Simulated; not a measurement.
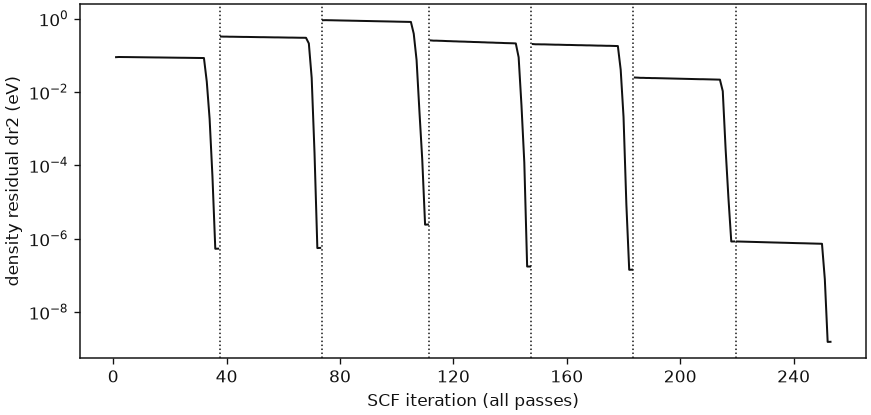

The plot shows the SCF iterations of a calculation: density residual dr2. Each stretch between dotted lines is the SCF of one geometry step of a relaxation. The starting density is a sum of atomic densities corrected by a trained network.

BC6 (slab, 7 atoms in the cell), run with an electronic-structure code.

```
crystal:
  lattice:
    - [2.4649796692, 0.0, 0.0]
    - [-1.2324898346, 2.1347350134, 0.0]
    - [0.0, 0.0, 25.7384334293]
  atoms:
    - { symbol: C, position: [0.0, 0.0, 0.3302454386] }
    - { symbol: C, position: [0.3333333333, 0.6666666667, 0.3302454294] }
    - { symbol: C, position: [0.0, 0.0, 0.4611476012] }
    - { symbol: C, position: [0.6666666667, 0.3333333333, 0.4611475919] }
    - { symbol: C, position: [0.0, 0.0, 0.5920497637] }
    - { symbol: C, position: [0.3333333333, 0.6666666667, 0.5920497545] }
    - { symbol: B, position: [0.0, 0.0, 0.6542136093] }
basis:
  ecutwfc: 420
kpoints:
  mp_grid: { grid: [12, 12, 1] }
hamiltonian:
  xc: pbe
  dispersion: d3bj
scf:
  occupations: { method: gaussian, width: 0.1 }
  mixing: { algorithm: anderson, beta: 0.001, ndim: 1 }
  max_iter: 100
output:
  forces: true
  eigenvalues: true
relax:
  adjacent_minimum: "off"
  f_tol: 0.03
  max_steps: 70
  constraints: [{ sites: [0, 1] }]
efield:
  axis: 3
  dipole_correction: true
  ramp_width: 0.04
```

Run as:
```bash
dft run input.yaml --threads 1 --pin off --max-ram 2560MiB --backend cpu --events-out ev --progress --plain --runs-dir out
```

### Was self-consistency reached?

The run converged; it took 253 iterations in all. There are 7 passes, of 37, 36, 38, 36, 36, 36 and 34 iterations. In pass 3 (steps counted along the axis), the residual lingers near 0.9 from about step 74 to 106 before it falls again. After iteration 32 the program gave up density mixing and went on by direct minimisation of the free energy. The state reached needn't be the lowest one. The relaxation met its thresholds.

### Is anything amiss with this input?

The input holds an odd setting (mixing far too weak). The SCF closed; whether the result suffers can't be told from this run alone.

The run behind this (7 atoms in its input) took 2.8 min (wall time) on one thread of Arm Neoverse V2, with a peak memory of 0.39 GiB. The host was shared, and the program was a development build.
